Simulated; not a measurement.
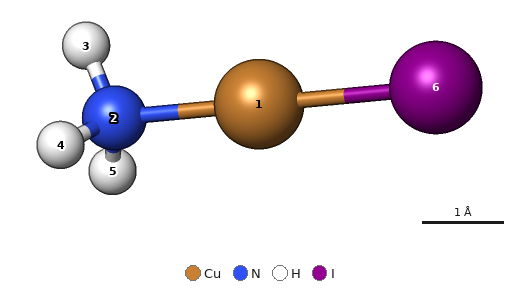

Fig. 1: The structure (ball-and-stick view, seen at a tilt; atoms are numbered from 1 in the order of the input). Sticks mark near contacts.

## Run report: CuNH₃I, single-point calculation

System: CuNH₃I (Cu(NH3)I).
Method: RHF/STO-3G.

The geometry comes from this level: PBE-D4/def2-TZVP.

## The input
```yaml
crystal:
  periodic: [false, false, false]
  atoms:
    - {symbol: Cu, position_ang: [-0.004219, 0.003736, -1.092950]}
    - {symbol: N, position_ang: [0.002807, -0.002650, 0.860024]}
    - {symbol: H, position_ang: [-0.415504, 0.851223, 1.241720]}
    - {symbol: H, position_ang: [0.954867, -0.067990, 1.233004]}
    - {symbol: H, position_ang: [-0.526357, -0.795175, 1.236428]}
    - {symbol: I, position_ang: [-0.011603, 0.010845, -3.478226]}
basis:
  gaussian: {orbitals: STO-3G}
hamiltonian: {xc: hf}
scf: {omitted_lower_state_checks: [starts]}
output: {orbitals: {seedname: orbitals}}
```

Hardware: 4 threads of Arm Neoverse V2, 23 GiB of memory available, shared host.

Launched with:
```bash
dft run in.yaml --threads 4 --pin off --events-out ev --progress --plain --max-ram 3916MiB
```

## What the program printed
```
Functional definition: HF
  name "HF"
  cite "Fock, Z. Phys. 61, 126 (1930) doi:10.1007/BF01340294"
  parent pbe
  exchange = exact_x
  correlation = 0
these checks for a lower state are left out or cut short: starts
551 factors; integrals over basis functions are off by at most 6.5e-4 eV
mean field evaluation 1: about -231893.1146 eV, gradient 9.9e1 eV
mean field evaluation 2: about -231893.2729 eV, gradient 9.9e1 eV
mean field evaluation 4: about -231978.6833 eV, gradient 6.6e1 eV
mean field evaluation 8: about -232000.4898 eV, gradient 5.6e1 eV
mean field evaluation 16: about -232016.0198 eV, gradient 3.6e-4 eV
mean field -232016.01983301 eV, -8526.4314627566 hartree, gradient 1.5e-5 eV, S^2 0.000000; 0 other end points of the search recorded, 0 dependent functions left out
reference -232016.01983301 eV, -8526.4314627566 hartree; 46, 46 occupied and 7, 7 virtual orbitals, 551 factors
Total energy: -232016.01983301 eV, -8526.4314627566 hartree
Checks for a lower state left out: starts
```

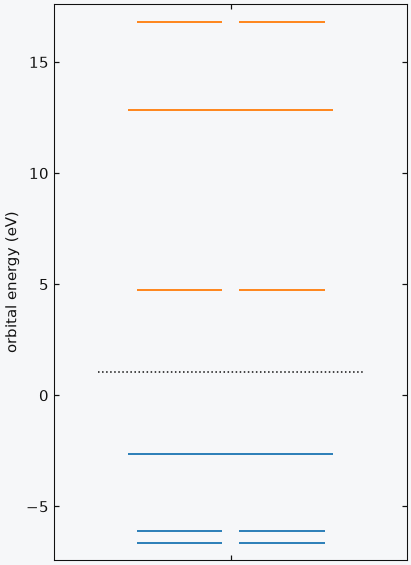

Fig. 2: Orbital energies near the frontier; the dotted line parts filled from empty levels, and levels within 0.02 eV of each other stand side by side. Highest filled −2.63 eV, lowest empty 4.72 eV, 7.35 eV apart.

## Results in brief

- outcome: converged
- total energy: −232016.0198 eV
- SCF solution under orbital rotations: stable
- HOMO: −2.63 eV
- LUMO: 4.72 eV
- peak memory: 0.33 GiB

Time and hardware: the run behind this (6 atoms in its input) took 0.45 s of wall time on 4 threads of Arm Neoverse V2. The machine was shared, and the program was a development build.
